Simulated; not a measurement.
Se⁺ (Z = 34, 33 electrons) in the configuration [Ar] 3d10 4s2 4p3. The calculation used the in-house radial solver at this level: non-relativistic Kohn-Sham, BLYP, spin-unpolarised, spherical densities, point nucleus.

```
Z 34
configuration [Ar] 3d10 4s2 4p3
relativity non-relativistic
functional b88,lyp
spin unpolarised
nucleus point
```

Wanted: the radial probability densities P² of 3d, 2s, 4s and 4p, each times its occupation.

2s: outer maximum at 0.168 bohr, ⟨r⟩ = 0.200 bohr, 1 node, eigenvalue −1573 eV; 3d: outer maximum at 0.451 bohr, ⟨r⟩ = 0.628 bohr, 0 nodes, eigenvalue −64.8 eV; 4s: outer maximum at 1.51 bohr, ⟨r⟩ = 1.77 bohr, 3 nodes, eigenvalue −26.1 eV; 4p: outer maximum at 1.75 bohr, ⟨r⟩ = 2.13 bohr, 2 nodes, eigenvalue −15.3 eV.

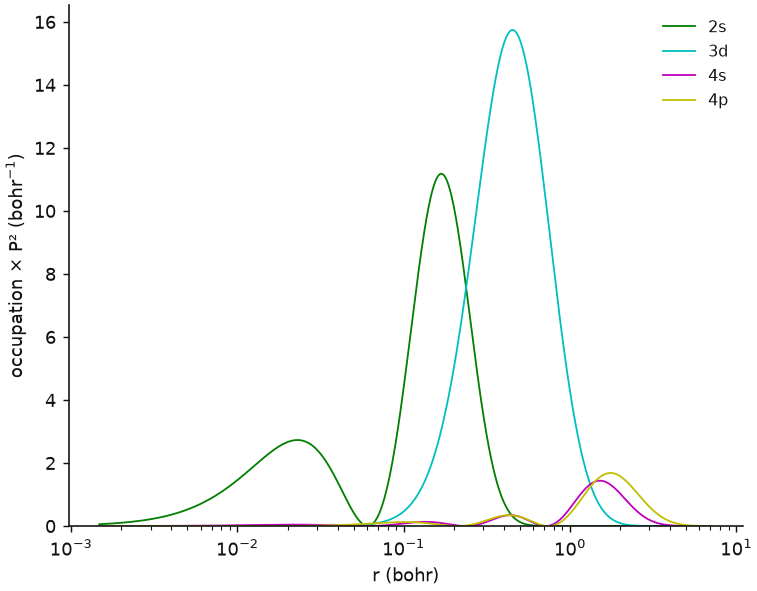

Cost: the run behind this took 0.07 s of wall time on one thread (processor not recorded).
